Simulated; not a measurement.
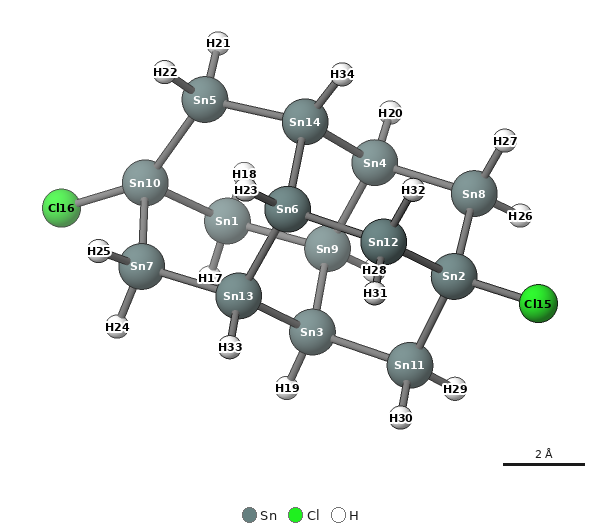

Figure 1. The input geometry (ball-and-stick view, seen at a tilt; atoms are numbered from 1 in the order of the input). Sticks mark near contacts. Bond lengths as drawn: Cl–Sn 2.42 to 2.53 Å, H–Sn 1.73 to 1.75 Å and Sn–Sn 2.80 to 2.96 Å.

**Single-point calculation of Sn$_{14}$H$_{18}$Cl$_{2}$ (charge −1)**

System: Sn$_{14}$H$_{18}$Cl$_{2}$ (Sn14H20 off sphere), charge −1, multiplicity 2.
Method: UKS PBE0-D4/def2-SVP.

The geometry comes from this level: r2SCAN-D4/def2-SVP.

### Log
```
Functional definition: PBE0
  name "PBE0"
  cite "Adamo & Barone, J. Chem. Phys. 110, 6158 (1999) doi:10.1063/1.478522"
  cite "Perdew, Burke & Ernzerhof, Phys. Rev. Lett. 77, 3865 (1996) doi:10.1103/PhysRevLett.77.3865"
  parent pbe
  parameter a = 0.25
  parameter kappa = 0.804
  parameter beta = 0.06672455060314922
  exchange = (1 - a)*pbe_x(kappa = kappa, mu = beta*pi^2/3) + a*exact_x
  correlation = pbe_c(beta = beta)
these checks for a lower state are left out or cut short: starts
3632 factors; integrals over basis functions are off by at most 3.4e-1 eV
mean field evaluation 1: about -106976.9127 eV, gradient 6.3e0 eV
mean field evaluation 2: about -106977.1216 eV, gradient 2.2e-1 eV
mean field evaluation 4: about -106977.1155 eV, gradient 2.7e-3 eV
mean field -106977.11549019 eV, -3931.3364825713 hartree, gradient 1.8e-5 eV, S^2 0.755872; 0 other end points of the search recorded, 0 dependent functions left out
reference -106977.11557003 eV, -3931.3364855053 hartree; 181, 180 occupied and 309, 310 virtual orbitals, 3632 factors
Total energy: -106979.34540143 eV, -3931.4184302980 hartree
Checks for a lower state left out: starts
```

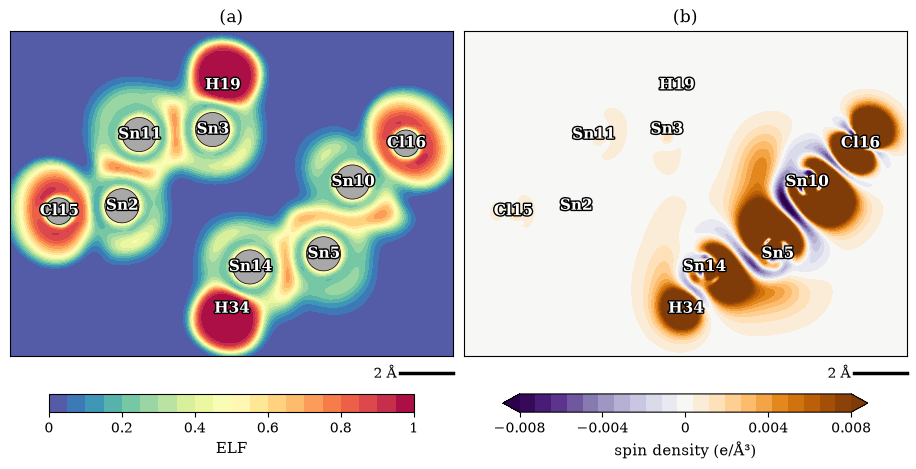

Figure 2. (a) electron localisation function; (b) spin density (α minus β) on the plane of atoms Sn2, Sn11 and Sn3. Grey discs, where drawn, cover atomic cores. Atoms in the plane: Sn, Cl and H. Sn–Cl (2.42 Å): the ELF peaks at about 0.80 in the valence shell of Cl, 0.8 Å from its nucleus, and drops to about 0.15 between the two atoms. Sn–Sn (2.80 Å): the ELF peaks at about 0.70 between the atoms, which marks localised, shared-pair bonding. Sn–H (1.73 Å): the ELF climbs to about 1 towards the hydrogen, as it does in any bond to H. Sn–Cl (2.53 Å): the ELF peaks at about 0.85 in the valence shell of Cl, 0.8 Å from its nucleus, and drops to about 0.15 between the two atoms. Sn–Sn (2.86 Å): the ELF peaks at about 0.65 between the atoms. The unpaired spin (1 electron) lies mostly on Sn10 (about 0.3), Sn5 (about 0.2), Cl16 (about 0.2) and Sn14 (about 0.1), in electrons by Hirshfeld's partition.

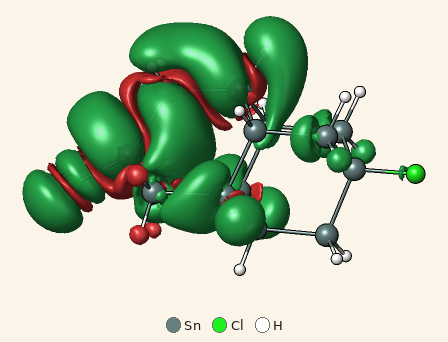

Figure 3. Isosurfaces of the spin density at +0.0008 (green) and −0.0008 e/Å³ (red), seen face on. The unpaired spin (1 electron) lies mostly on Sn10 (about 0.3), Sn5 (about 0.2), Cl16 (about 0.2) and Sn14 (about 0.1), in electrons by Hirshfeld's partition.

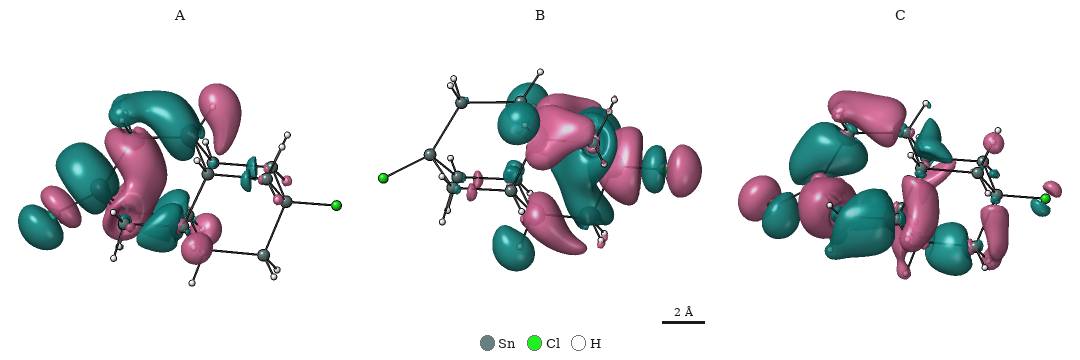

Figure 4. Three frontier orbitals at ±0.04 Å⁻³ᐟ² (teal and pink are the two phases). C is the HOMO−1 (α) (−4.17 eV). Its weight (Hirshfeld) is mainly on Sn7 (20 %), Sn10 (15 %), Cl16 (15 %), Sn5 (10 %) and Sn13 (10 %). A is the HOMO (α) (−2.17 eV). It lies mainly on Sn10 (30 %), Sn5 (20 %), Cl16 (15 %) and Sn14 (10 %). B is the LUMO (α) (0.21 eV). Its weight (Hirshfeld) is mainly on Sn2 (25 %), Cl15 (15 %), Sn11 (10 %), Sn12 (10 %) and Sn8 (10 %). The HOMO–LUMO gap is 2.38 eV between the orbital energies.

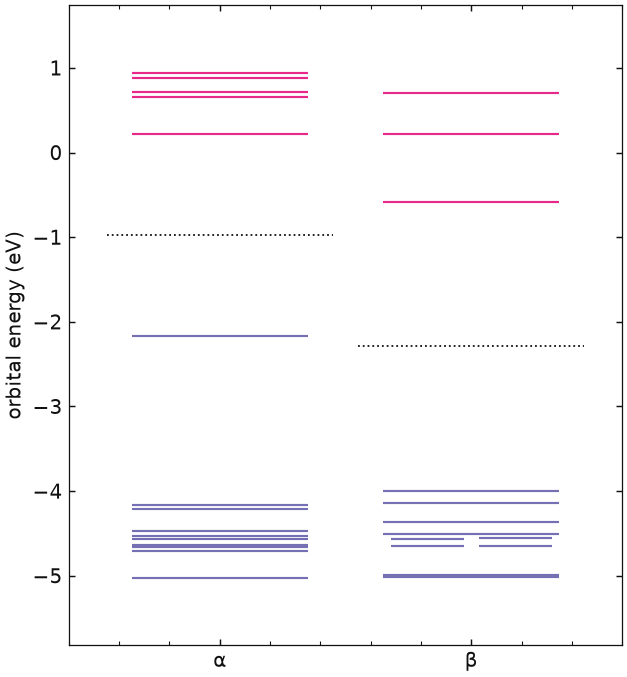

Figure 5. Orbital energies near the frontier for α and β spins; the dotted line parts filled from empty levels, and levels within 0.02 eV of each other stand side by side. α: highest filled −2.17 eV, lowest empty 0.21 eV, 2.38 eV apart; β: highest filled −4.00 eV, lowest empty −0.58 eV, 3.42 eV apart.

This output came from the following input.

### Input file
```yaml
crystal:
  periodic: [false, false, false]
  atoms:
    - {symbol: Sn, position_ang: [0.915700, -4.031901, 0.941261]}
    - {symbol: Sn, position_ang: [-2.403857, 2.413276, -2.441162]}
    - {symbol: Sn, position_ang: [0.795907, -0.792799, -2.324984]}
    - {symbol: Sn, position_ang: [-2.423807, -0.725007, 0.832508]}
    - {symbol: Sn, position_ang: [0.801179, -0.825334, 4.047549]}
    - {symbol: Sn, position_ang: [0.721897, 2.420868, 0.836449]}
    - {symbol: Sn, position_ang: [4.008299, -0.927046, 0.953221]}
    - {symbol: Sn, position_ang: [-4.074568, 0.813370, -0.853363]}
    - {symbol: Sn, position_ang: [-0.773778, -2.434100, -0.672479]}
    - {symbol: Sn, position_ang: [2.678087, -2.695702, 2.725934]}
    - {symbol: Sn, position_ang: [-0.777074, 0.785097, -4.042323]}
    - {symbol: Sn, position_ang: [-0.805579, 4.080579, -0.849076]}
    - {symbol: Sn, position_ang: [2.434043, 0.773232, -0.665857]}
    - {symbol: Sn, position_ang: [-0.917000, 0.911777, 2.556879]}
    - {symbol: Cl, position_ang: [-3.780527, 3.785885, -3.887401]}
    - {symbol: Cl, position_ang: [4.529493, -4.396541, 2.973033]}
    - {symbol: H, position_ang: [1.712535, -5.075807, -0.188232]}
    - {symbol: H, position_ang: [-0.184019, -5.079364, 1.779652]}
    - {symbol: H, position_ang: [1.779718, -1.783521, -3.352544]}
    - {symbol: H, position_ang: [-3.515492, -1.708406, 1.755281]}
    - {symbol: H, position_ang: [-0.268974, -1.668081, 5.135850]}
    - {symbol: H, position_ang: [1.655909, 0.234803, 5.135810]}
    - {symbol: H, position_ang: [1.704926, 3.505016, 1.768396]}
    - {symbol: H, position_ang: [5.046793, -1.733705, -0.172759]}
    - {symbol: H, position_ang: [5.061019, 0.158130, 1.802425]}
    - {symbol: H, position_ang: [-5.095015, -0.133154, -1.876848]}
    - {symbol: H, position_ang: [-5.132014, 1.831418, 0.057776]}
    - {symbol: H, position_ang: [-1.808066, -3.390997, -1.693610]}
    - {symbol: H, position_ang: [-1.761063, -0.176060, -5.086560]}
    - {symbol: H, position_ang: [0.194590, 1.768247, -5.077789]}
    - {symbol: H, position_ang: [0.152748, 5.093909, -1.868543]}
    - {symbol: H, position_ang: [-1.820679, 5.144982, 0.056915]}
    - {symbol: H, position_ang: [3.395003, 1.806264, -1.682835]}
    - {symbol: H, position_ang: [-2.043836, 2.039171, 3.278925]}
basis:
  gaussian: {orbitals: def2-SVP, fitting: {mean_field: def2-universal-jkfit}, initial_orbitals: start.molden}
total_charge: -1
magnetization: {spin_polarized: true, initial_magnetization: 1}
hamiltonian: {xc: pbe0, dispersion: d4}
scf: {omitted_lower_state_checks: [starts]}
output: {orbitals: {seedname: orbitals}}
```

Command:
```bash
dft run in.yaml --threads 2 --pin off --events-out ev --progress --plain --max-ram 32768MiB --backend cuda --devices 0, --max-vram 18GiB
```

### Summary

| quantity | value |
| --- | --- |
| outcome | converged |
| total energy | −106979.3454 eV |
| mean-field energy | −106977.1156 eV |
| dispersion energy | −2.2298 eV |
| ⟨S²⟩ | 0.756 |
| SCF solution under orbital rotations | stable |
| HOMO (either spin) | −2.17 eV |
| LUMO (either spin) | −0.58 eV |
| hardware | 2 CPU threads and a GPU, shared host |
| wall time | 12 s (CPU time 14 s) |
| peak memory | 1.2 GiB |

Hardware: one NVIDIA H100 GPU, with 2 threads of AMD EPYC 7R13. The machine and GPU were shared with other jobs. The program was a development build.
